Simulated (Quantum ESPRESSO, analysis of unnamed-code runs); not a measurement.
## Vibrations at H_i in Sr2SnO4 (Cmce) from displaced atoms (Quantum ESPRESSO)

Aim: the highest vibrational modes at H_i in Sr2SnO4 (Cmce), charge +1, from forces under small displacements. Model: a cell of 56 host atoms with 1 H put in.

Method: Quantum ESPRESSO plane-wave DFT, PBEsol, GBRV 1.5 PBEsol potentials; relaxation and finite-displacement force constants of a defect supercell, in Quantum ESPRESSO 7.5.

**1. Starting point**

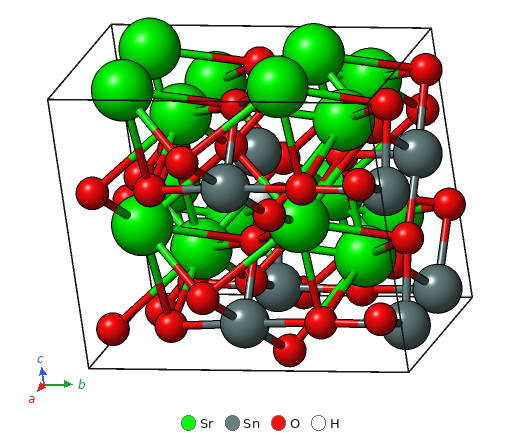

The starting structure, seen slightly off an axis (strontium green, tin teal, oxygen red, hydrogen white). Some periodic images of atoms are drawn too.

The cell holds 57 atoms: 16 Sr, 8 Sn, 32 O and 1 H. Cell: a = 13.691 Å, b = 8.157 Å, c = 13.635 Å, α = 73.0°, β = 34.7°, γ = 72.3°. It derives from Sr2SnO4. Nearest the centre at fractional (0.115, 0.513, 0.859): H57 at 0.01 Å, O42 at 1.02 Å, Sn17 at 1.09 Å, O28 at 2.15 Å, O52 at 2.27 Å, O45 at 2.36 Å, O29 at 2.47 Å, Sr6 at 2.74 Å. The cell carries charge +1.

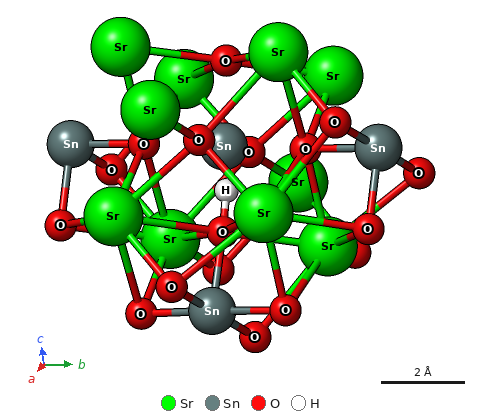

The atoms within 5 Å of the centre.

The host's cell was relaxed beforehand at this level; the supercell's shortest repeat is 8.2 Å, and it is sampled at the zone centre.

**2. Relaxation**

Harmonic modes want a structure without forces; the start is slightly displaced and has no symmetry.

Input file pw.in:

```
&CONTROL
  calculation = 'relax'
  prefix = 'pwscf'
  outdir = './tmp'
  pseudo_dir = './pseudo'
  tprnfor = .true.
  disk_io = 'low'
  nstep = 90
  forc_conv_thr = 0.00047
  etot_conv_thr = 0.0001
/
&SYSTEM
  ibrav = 0
  A = 13.69144481
  nat = 57
  ntyp = 4
  ecutwfc = 45
  ecutrho = 360
  nbnd = 240
  occupations = 'smearing'
  smearing = 'fd'
  degauss = 0.00073499
  tot_charge = 1
  nosym = .true.
/
&ELECTRONS
  conv_thr = 6d-08
  electron_maxstep = 100
  mixing_beta = 0.5
/
&IONS
  ion_dynamics = 'bfgs'
/
ATOMIC_SPECIES
Sr    87.6200 sr_pbesol_v1.uspp.F.UPF
Sn   118.7100 sn_pbesol_v1.4.uspp.F.UPF
O     15.9990 o_pbesol_v1.2.uspp.F.UPF
H      1.0080 h_pbesol_v1.4.uspp.F.UPF
CELL_PARAMETERS alat
   0.0000000000    0.9046739016    0.4261046018
   0.4163768785    0.0000000000    0.4261046018
   0.4163768785    0.9046739016    0.0000000000
ATOMIC_POSITIONS alat
Sr     0.2081897891    0.5856515273    0.2191030438
Sr     0.4154011707    1.0371630543    0.2183169595
Sr     0.4164427724    1.0391294860    0.6449687351
Sr     0.6238855433    1.4905347894    0.6458989804
Sr     0.2083039305    0.3183302751    0.2066691719
Sr     0.4171386372    0.7702139357    0.2061998672
Sr     0.4142939491    0.7702738383    0.6307880630
Sr     0.6243077600    1.2226349917    0.6331030116
Sr     0.4165486110    0.3191448800    0.4296983850
Sr     0.6239751395    0.7716334912    0.4325798216
Sr     0.2065120613    0.7711632133    0.4313836425
Sr     0.4154907369    1.2251858721    0.4315709687
Sr     0.4163412486    0.5862931399    0.4191141425
Sr     0.6244429399    1.0377821973    0.4198233980
Sr     0.2068462991    1.0377445929    0.4212422128
Sr     0.4146818660    1.4909396443    0.4198842816
Sn     0.2074856605    0.0021916057    0.2138874133
Sn     0.4150629680    0.4524185889    0.2136841074
Sn    -0.0002068249    0.4530851300    0.2129794262
Sn     0.2089194588    0.9062499105    0.2123120624
Sn     0.0002225535   -0.0005075880    0.0001394320
Sn     0.2068877790    0.4517022827   -0.0002149473
Sn     0.2091731022    0.4535916270    0.4246545782
Sn     0.4155062885    0.9053826326    0.4239217571
O      0.2076810021    0.7562423396    0.1902332897
O      0.4171321720    1.2083273888    0.1884523335
O      0.4161027708    1.2103550157    0.6144918044
O      0.6242326132    1.6614091140    0.6148284246
O      0.2079722997    0.1471044331    0.2372358432
O      0.4158909022    0.6019395077    0.2379639731
O      0.4163504274    0.6013941890    0.6629807151
O      0.6257180007    1.0529929629    0.6639922065
O      0.4149626086    0.1487047908    0.4000588831
O      0.6223354630    0.6003283505    0.4009224989
O      0.2083681713    0.6031212262    0.4009972220
O      0.4156933017    1.0532239138    0.4024485697
O      0.4161836125    0.7561233127    0.4510703673
O      0.6251349154    1.2075534065    0.4502140177
O      0.2082270986    1.2075306089    0.4505854399
O      0.4154369231    1.6620877980    0.4505119343
O      0.3123805008    0.4323568055    0.3194485054
O      0.5182824179    0.8841017307    0.3199759694
O      0.1017622155    0.8862687949    0.3176654723
O      0.3131117224    1.3367519177    0.3204318942
O      0.1042376865    0.0176489121    0.1078946861
O      0.3138621567    0.4715974861    0.1062260547
O      0.3121075127    0.4706012281    0.5338343360
O      0.5198763195    0.9239504482    0.5317616367
O      0.3115967491    0.8839414287    0.3209556646
O      0.5203022837    1.3387364621    0.3195930494
O      0.5197103272    1.3373203147    0.7450692781
O      0.7286682572    1.7896040408    0.7453544664
O      0.5189607666    0.4707856204    0.5344428957
O      0.7279241513    0.9228516927    0.5330003183
O      0.3138244306    0.9224135389    0.5324023009
O      0.5197786374    1.3744141536    0.5334359192
H      0.5712042533    0.8819426284    0.2668091042
K_POINTS gamma
```

Launch:

```sh
$ OMP_NUM_THREADS=1 mpirun -n 4 pw.x -in pw.in > pw.out
```

The program printed:

```text
[shortened: banners, details of potentials and solvers, and blank lines are left out]
     gamma-point specific algorithms are used
     one sub-group per band group will be used
     scalapack distributed-memory algorithm (size of sub-group:  2*  2 procs)
     bravais-lattice index     =            0
     lattice parameter (alat)  =      25.8731  a.u.
     unit-cell volume          =    5559.9301 (a.u.)^3
     number of atoms/cell      =           57
     number of atomic types    =            4
     number of electrons       =       464.00
     number of Kohn-Sham states=          240
     kinetic-energy cutoff     =      45.0000  Ry
     charge density cutoff     =     360.0000  Ry
     scf convergence threshold =      6.0E-08
     mixing beta               =       0.5000
     number of iterations used =            8  plain     mixing
     energy convergence thresh.=      1.0E-04
     force convergence thresh. =      4.7E-04
     Exchange-correlation= SLA  PW   PSX  PSC
                           (   1   4  10   8   0   0   0)
     nstep                     =           90
     crystal axes: (cart. coord. in units of alat)
               a(1) = (   0.000000   0.904674   0.426105 )
               a(2) = (   0.416377   0.000000   0.426105 )
               a(3) = (   0.416377   0.904674   0.000000 )
     PseudoPot. # 1 for Sr read from file:
     sr_pbesol_v1.uspp.F.UPF
     Pseudo is Ultrasoft + core correction, Zval = 10.0
[...]
PseudoPot. # 2 for Sn read from file:
     sn_pbesol_v1.4.uspp.F.UPF
     Pseudo is Ultrasoft + core correction, Zval = 14.0
[...]
PseudoPot. # 3 for O  read from file:
     o_pbesol_v1.2.uspp.F.UPF
     Pseudo is Ultrasoft + core correction, Zval =  6.0
[...]
PseudoPot. # 4 for H  read from file:
     h_pbesol_v1.4.uspp.F.UPF
     Pseudo is Ultrasoft, Zval =  1.0
     atomic species   valence    mass     pseudopotential
     Sr               10.00    87.62000     Sr( 1.00)
     Sn               14.00   118.71000     Sn( 1.00)
     O                 6.00    15.99900     O ( 1.00)
     H                 1.00     1.00800     H ( 1.00)
     No symmetry found
     site n.     atom                  positions (alat units)
         1        Sr     tau(   1) = (   0.2081898   0.5856515   0.2191030  )
         2        Sr     tau(   2) = (   0.4154012   1.0371631   0.2183170  )
         3        Sr     tau(   3) = (   0.4164428   1.0391295   0.6449687  )
         4        Sr     tau(   4) = (   0.6238855   1.4905348   0.6458990  )
[...]
number of k points=     1  Fermi-Dirac smearing, width (Ry)=  0.0007
                       cart. coord. in units 2pi/alat
        k(    1) = (   0.0000000   0.0000000   0.0000000), wk =   2.0000000
     Dense  grid:   320700 G-vectors     FFT dimensions: ( 160,  96, 160)
     Smooth grid:   113272 G-vectors     FFT dimensions: ( 120,  72, 120)
     Check: negative core charge=   -0.000002
     starting charge     456.5073, renormalised to     464.0000
     Self-consistent Calculation
     iteration #  1     ecut=    45.00 Ry     beta= 0.50
     total energy              =   -3424.67675721 Ry
     estimated scf accuracy    <      14.76553343 Ry
     iteration #  2     ecut=    45.00 Ry     beta= 0.50
     total energy              =   -3429.33606350 Ry
     estimated scf accuracy    <       4.47052694 Ry
     iteration #  3     ecut=    45.00 Ry     beta= 0.50
     total energy              =   -3429.90874791 Ry
     estimated scf accuracy    <       0.25664855 Ry
[...]
c_bands:  1 eigenvalues not converged
[...]
estimated scf accuracy    <       0.00003962 Ry
[... 623 further cycles ...]
     iteration #  5     ecut=    45.00 Ry     beta= 0.50
     total energy              =   -3430.87459703 Ry
     estimated scf accuracy    <       0.00000002 Ry
     iteration #  6     ecut=    45.00 Ry     beta= 0.50
     total energy              =   -3430.87459704 Ry
     estimated scf accuracy    <          1.4E-09 Ry
     iteration #  7     ecut=    45.00 Ry     beta= 0.50
     End of self-consistent calculation
          k = 0.0000 0.0000 0.0000 ( 14181 PWs)   bands (ev):
   -23.7562 -23.6954 -23.6728 -23.6523 -23.6458 -23.6264 -23.6081 -23.6032
   -23.5936 -23.5781 -23.5248 -23.5082 -23.5002 -23.4847 -23.4797 -23.4619
   -12.0444 -11.9333 -11.8655 -11.7790 -11.7758 -11.6911 -11.5805 -11.5307
   -11.4756 -11.4385 -11.4206 -11.3444 -11.3312 -11.2931 -11.2735 -11.2109
[...]
the Fermi energy is     9.3831 ev
!    total energy              =   -3430.87459704 Ry
     estimated scf accuracy    <          4.9E-10 Ry
     smearing contrib. (-TS)   =       0.00000000 Ry
     internal energy E=F+TS    =   -3430.87459704 Ry
     The total energy is F=E-TS. E is the sum of the following terms:
     one-electron contribution =   -1078.43026211 Ry
     hartree contribution      =     839.62821162 Ry
     xc contribution           =    -866.75902350 Ry
     ewald contribution        =   -2325.31352304 Ry
     convergence has been achieved in   7 iterations
     Forces acting on atoms (cartesian axes, Ry/au):
     atom    1 type  1   force =     0.00004758   -0.00007306   -0.00028985
     atom    2 type  1   force =    -0.00008458    0.00009361    0.00014115
     atom    3 type  1   force =    -0.00008866    0.00010952   -0.00008489
     atom    4 type  1   force =    -0.00008321   -0.00024107    0.00016615
[...]
Total force =     0.001882     Total SCF correction =     0.000074
     Energy error            =      7.1E-06 Ry
     Gradient error          =      4.8E-04 Ry/Bohr
     number of scf cycles    =  78
     number of bfgs steps    =  76
     energy             old  =   -3430.8745899543 Ry
     energy             new  =   -3430.8745970365 Ry
     CASE: energy            _new < energy            _old
     new trust radius        =       0.0042829271 bohr
     new conv_thr            =       0.0000000006 Ry
ATOMIC_POSITIONS (alat)
Sr               0.2015877950        0.5854293429        0.2213620702
Sr               0.4163553133        1.0424375052        0.2185485202
Sr               0.4227413779        1.0411319499        0.6455862716
Sr               0.6199329258        1.4809867668        0.6459361999
[...]
Check: negative core charge=   -0.000002
     Self-consistent Calculation
     iteration #  1     ecut=    45.00 Ry     beta= 0.50
     total energy              =   -3430.87460184 Ry
     estimated scf accuracy    <       0.00001683 Ry
     iteration #  2     ecut=    45.00 Ry     beta= 0.50
     total energy              =   -3430.87460292 Ry
     estimated scf accuracy    <       0.00000221 Ry
     iteration #  3     ecut=    45.00 Ry     beta= 0.50
     total energy              =   -3430.87460326 Ry
     estimated scf accuracy    <       0.00000071 Ry
[...]
estimated scf accuracy    <       0.00000006 Ry
     iteration #  5     ecut=    45.00 Ry     beta= 0.50
     total energy              =   -3430.87460341 Ry
     estimated scf accuracy    <       0.00000002 Ry
     iteration #  6     ecut=    45.00 Ry     beta= 0.50
     total energy              =   -3430.87460341 Ry
     estimated scf accuracy    <          1.6E-09 Ry
     iteration #  7     ecut=    45.00 Ry     beta= 0.50
     End of self-consistent calculation
          k = 0.0000 0.0000 0.0000 ( 14181 PWs)   bands (ev):
   -23.7565 -23.6954 -23.6721 -23.6514 -23.6454 -23.6260 -23.6082 -23.6032
   -23.5934 -23.5785 -23.5246 -23.5087 -23.5003 -23.4845 -23.4792 -23.4624
   -12.0447 -11.9345 -11.8660 -11.7794 -11.7764 -11.6913 -11.5808 -11.5310
   -11.4757 -11.4394 -11.4211 -11.3455 -11.3313 -11.2929 -11.2734 -11.2108
[...]
the Fermi energy is     9.3835 ev
!    total energy              =   -3430.87460341 Ry
     estimated scf accuracy    <          5.3E-10 Ry
     smearing contrib. (-TS)   =       0.00000000 Ry
     internal energy E=F+TS    =   -3430.87460341 Ry
     The total energy is F=E-TS. E is the sum of the following terms:
     one-electron contribution =   -1078.32356606 Ry
     hartree contribution      =     839.57190953 Ry
     xc contribution           =    -866.75783522 Ry
     ewald contribution        =   -2325.36511166 Ry
     convergence has been achieved in   7 iterations
     Forces acting on atoms (cartesian axes, Ry/au):
     atom    1 type  1   force =     0.00005076   -0.00015131   -0.00022006
     atom    2 type  1   force =    -0.00011333    0.00007864    0.00010088
     atom    3 type  1   force =    -0.00007933    0.00010646   -0.00007303
     atom    4 type  1   force =    -0.00011340   -0.00013523    0.00021088
[...]
Total force =     0.001748     Total SCF correction =     0.000080
     Energy error            =      6.4E-06 Ry
     Gradient error          =      4.3E-04 Ry/Bohr
     bfgs converged in  79 scf cycles and  77 bfgs steps
     (criteria: energy <  1.0E-04 Ry, force <  4.7E-04 Ry/Bohr)
     End of BFGS Geometry Optimization
     Final energy             =   -3430.8746034098 Ry
Begin final coordinates
ATOMIC_POSITIONS (alat)
Sr               0.2015877950        0.5854293429        0.2213620702
Sr               0.4163553133        1.0424375052        0.2185485202
Sr               0.4227413779        1.0411319499        0.6455862716
Sr               0.6199329258        1.4809867668        0.6459361999
[...]
End final coordinates
   JOB DONE.
```

Run time: 75 min. Hardware: 4 MPI ranks of Arm Neoverse V1, shared host; peak memory 1.9 GiB.

Relaxation path (22 of 79):

```csv
step,energy less that of the first step (eV)
0,0.0000
4,-8.5579
7,-9.6080
11,-10.8511
15,-11.1427
19,-11.2170
22,-11.2388
26,-11.2667
30,-11.3024
33,-11.3460
37,-11.4389
41,-11.6617
45,-11.7887
48,-11.8311
52,-11.8543
56,-11.8615
59,-11.8640
63,-11.8661
67,-11.8671
71,-11.8679
74,-11.8683
78,-11.8687
```

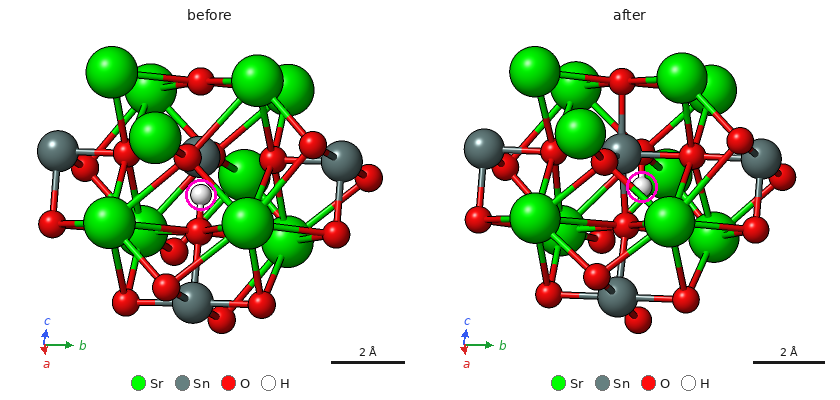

Before and after: the atoms that start within 5 Å of the centre. H57, which moves most, is ringed if it is among them.

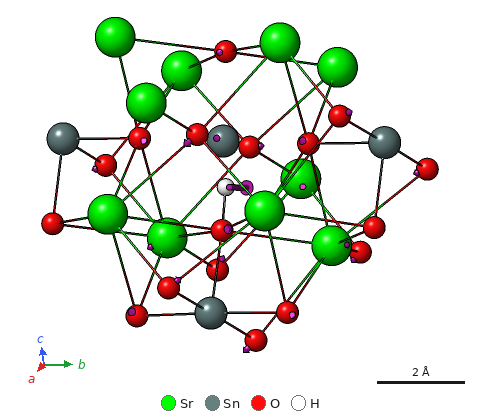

Displacements in the relaxation near the centre, scaled; the longest in the cell stands for 1.71 Å.

The atoms that moved most (Å):

```csv
atom,dx,dy,dz,length
H57,0.220,-1.687,-0.201,1.713
O29,-0.268,0.123,0.033,0.297
O37,-0.267,0.032,0.013,0.269
O42,0.067,-0.257,-0.041,0.269
O41,0.008,0.240,0.008,0.240
O49,0.018,0.232,-0.031,0.235
O36,0.224,-0.021,0.012,0.225
O30,0.205,0.036,-0.074,0.221
```

From the first step to the last the energy fell by 11.869 eV, and the largest move was 1.71 Å (H57).

**3. Displaced atoms**

Forces at +u and −u give one row of force constants by a central difference; the threshold is tighter, since small differences of forces are read.

4 atoms, the light atom and those nearest to it (Sn17, O28, O42 and H57) are moved by ±0.015 Å along x, y and z, one at a time: 24 runs. The first:

Input file pw.in:

```
&CONTROL
  calculation = 'scf'
  prefix = 'pwscf'
  outdir = './tmp'
  pseudo_dir = './pseudo'
  tprnfor = .true.
  disk_io = 'low'
/
&SYSTEM
  ibrav = 0
  A = 13.69144481
  nat = 57
  ntyp = 4
  ecutwfc = 45
  ecutrho = 360
  nbnd = 240
  occupations = 'smearing'
  smearing = 'fd'
  degauss = 0.00073499
  tot_charge = 1
  nosym = .true.
/
&ELECTRONS
  conv_thr = 1d-09
  electron_maxstep = 100
  mixing_beta = 0.5
  startingpot = 'file'
  startingwfc = 'file'
/
ATOMIC_SPECIES
Sr    87.6200 sr_pbesol_v1.uspp.F.UPF
Sn   118.7100 sn_pbesol_v1.4.uspp.F.UPF
O     15.9990 o_pbesol_v1.2.uspp.F.UPF
H      1.0080 h_pbesol_v1.4.uspp.F.UPF
CELL_PARAMETERS alat
   0.0000000000    0.9046739016    0.4261046018
   0.4163768785    0.0000000000    0.4261046018
   0.4163768785    0.9046739016    0.0000000000
ATOMIC_POSITIONS alat
Sr     0.2015877950    0.5854293429    0.2213620702
Sr     0.4163553133    1.0424375052    0.2185485202
[... 14 atom lines left out ...]
Sn     0.2084012916    0.0136231391    0.2137363221
[... 10 atom lines left out ...]
O      0.6345589385    1.6593487603    0.6228918219
[... 13 atom lines left out ...]
O      0.5231462506    0.8653343218    0.3169483513
[... 2 atom lines left out ...]
O      0.1038260572    0.0057111044    0.1082511156
[... 6 atom lines left out ...]
O      0.7280661394    1.8048339474    0.7434101660
[... 4 atom lines left out ...]
H      0.5872803345    0.7587561083    0.2521126872
K_POINTS gamma
```

The program printed:

```text
[shortened: banners, details of potentials and solvers, and blank lines are left out]
[banner, memory and clock lines left out]
     gamma-point specific algorithms are used
     one sub-group per band group will be used
     bravais-lattice index     =            0
     lattice parameter (alat)  =      25.8731  a.u.
     unit-cell volume          =    5559.9301 (a.u.)^3
     number of atoms/cell      =           57
     number of atomic types    =            4
     number of electrons       =       464.00
     number of Kohn-Sham states=          240
     kinetic-energy cutoff     =      45.0000  Ry
     charge density cutoff     =     360.0000  Ry
     scf convergence threshold =      1.0E-09
     mixing beta               =       0.5000
     number of iterations used =            8  plain     mixing
     Exchange-correlation= SLA  PW   PSX  PSC
                           (   1   4  10   8   0   0   0)
     crystal axes: (cart. coord. in units of alat)
[...]
Check: negative core charge=   -0.000002
     The initial density is read from file :
     ./tmp/pwscf.save/charge-density
     Self-consistent Calculation
     iteration #  1     ecut=    45.00 Ry     beta= 0.50
     total energy              =   -3430.85970004 Ry
     estimated scf accuracy    <       0.08085353 Ry
     iteration #  2     ecut=    45.00 Ry     beta= 0.50
[...]
total energy              =   -3430.87437782 Ry
     estimated scf accuracy    <          3.7E-09 Ry
     iteration # 11     ecut=    45.00 Ry     beta= 0.50
[...]
k = 0.0000 0.0000 0.0000 ( 14181 PWs)   bands (ev):
   -23.7560 -23.7053 -23.6811 -23.6545 -23.6455 -23.6222 -23.6040 -23.5994
[...]
the Fermi energy is     9.3839 ev
!    total energy              =   -3430.87437782 Ry
     estimated scf accuracy    <          8.7E-10 Ry
[...]
convergence has been achieved in  11 iterations
     Forces acting on atoms (cartesian axes, Ry/au):
     atom    1 type  1   force =     0.00009185   -0.00015415   -0.00022592
[...]
Total force =     0.018317     Total SCF correction =     0.000070
```

The job ended after 69 s (4 MPI ranks; peak memory 1.7 GiB; 4.6 min of CPU time).

Force on H57 when it is itself moved (eV/Å):

```csv
move,Fx,Fy,Fz
−x,0.2737,-0.0001,-0.2715
+x,-0.2879,0.0047,0.3111
−y,-0.0024,0.0490,0.0082
+y,0.0023,-0.0485,-0.0009
−z,-0.3107,0.0075,0.3957
+z,0.2724,-0.0019,-0.3592
```

The 24 runs took 26 min together.

**4. The modes**

The force constants among the moved atoms are symmetrised, corrected on the diagonal by the sum over all atoms, weighted by the masses and diagonalised.

Frequencies (cm⁻¹): 205, 216, 229, 240, 262, 313, 317, 375, 541, 787, 954, 3456.

The highest, neighbours within 1.3 cm⁻¹ together:

```csv
mode (cm⁻¹),modes,mostly on,share
3456,1,H57,0.94
954,1,H57,0.96
787,1,H57,0.97
541,1,O42,0.93
375,1,O28,0.95
317,1,O42,0.89
313,1,O42,0.79
262,1,Sn17,0.75
```

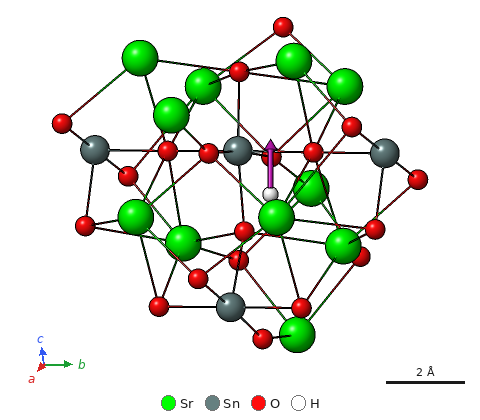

Displacements in the mode at 3456 cm⁻¹; arrows are exaggerated.

With one mass changed (modes that lie mostly on that atom and can be followed):

```csv
atom,new mass (u),mode (cm⁻¹),with the new mass (cm⁻¹),old over new
H57,2.014,3456,2518,1.373
H57,2.014,954,692,1.377
H57,2.014,787,565,1.392
```

**5. What came out**

| Item | Value |
| --- | --- |
| atoms displaced | 4 |
| highest modes | 3456, 954, 787, 541 cm⁻¹ |
| highest mode lies on | H57, share 0.94 |

What this shows: The highest mode lies at 3456 cm⁻¹, with a share of 0.94 on H57. In the relaxed cell the nearest neighbours of H57 are O28 at 1.00 Å, O42 at 1.92 Å and Sn17 at 2.30 Å. A mass of 2.01 u on H57 moves the 3456 cm⁻¹ mode to 2518 cm⁻¹, a ratio of 1.373 against 1.414 for the atom alone on a fixed wall. The host's spectrum isn't part of this session; modes inside it are discrete here only because the other atoms are held. The runs told in this session's steps took 1.7 h of wall time together, on 4 MPI ranks. Limits: harmonic modes at zero temperature, one cell at the zone centre, and PBEsol's own bond lengths, which move frequencies by a few per cent; hydrogen in a bridge or a short hydrogen bond is strongly anharmonic, and modes on the outer displaced atoms depend on the cut.

[Logs are printed without paths, hosts, clocks, repeated set-up lines and the standing remarks that a program may print on its own settings, such as how far it seeks lower states.]

[Hosts, paths, dates, database ids (printed as entryN), source tags and the programs' standing remarks are cut or masked in the printed files.]
